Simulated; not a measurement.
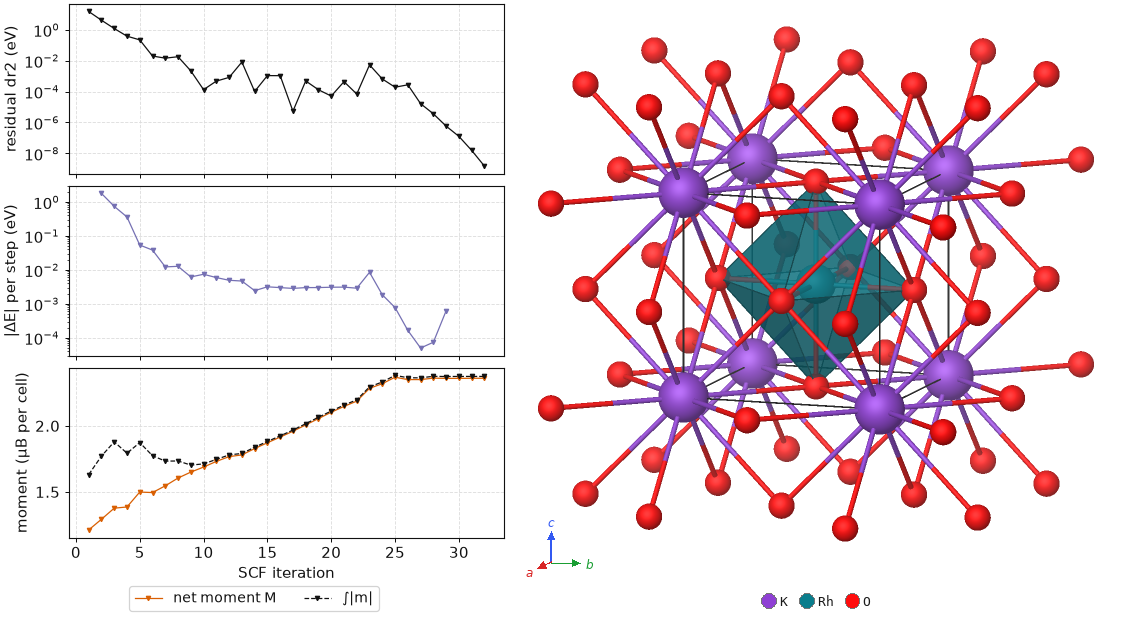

Beside the plot: the structure in its conventional cell.

The plot shows the SCF iterations of a calculation: density residual dr2, step-to-step change of the Harris–Foulkes energy, magnetic moments. Energy differences below 3 × 10⁻⁶ eV aren't drawn. dr2 is the charge part; the magnetisation has a residual of its own.

- system: KRhO3 (Pm-3m, 5 atoms in the cell)
- method: DFT PBEsol, scalar-relativistic, plane waves, PAW; cutoff 420 eV, 10×10×10 k-mesh, Gaussian smearing of 0.1 eV, collinear spins

Question: Did the calculation converge?

Answer: It converged, after 32 iterations. The residual falls unevenly and jumps up by a factor of two or more 6 times on the way down, most sharply at step 18 (by a factor of about 90). The program keeps the magnetisation out of the quasi-Newton mixer until iteration 21 and then restarts the mixer with it. The program put off closing at iteration 31, as the moment had not settled.

Question: Read the residual at the first and at the last step drawn.

Answer: It starts near 20 and ends near 2 × 10⁻⁹ eV.

Question: What happens to the magnetisation?

Answer: The net moment goes from 1.2 to 2.4 μB per cell. ∫|m| ends at 2.4 μB.

Timing: the PBEsol single point behind this (5 atoms in its input) took 69 s of wall time on one thread of Arm Neoverse V2, with a peak memory of 0.55 GiB. The command was `dft run input.yaml --threads 1 --pin off --max-ram 2560MiB --backend cpu --events-out ev --progress --plain --runs-dir out`. The host was shared with other jobs. The program was a development build.
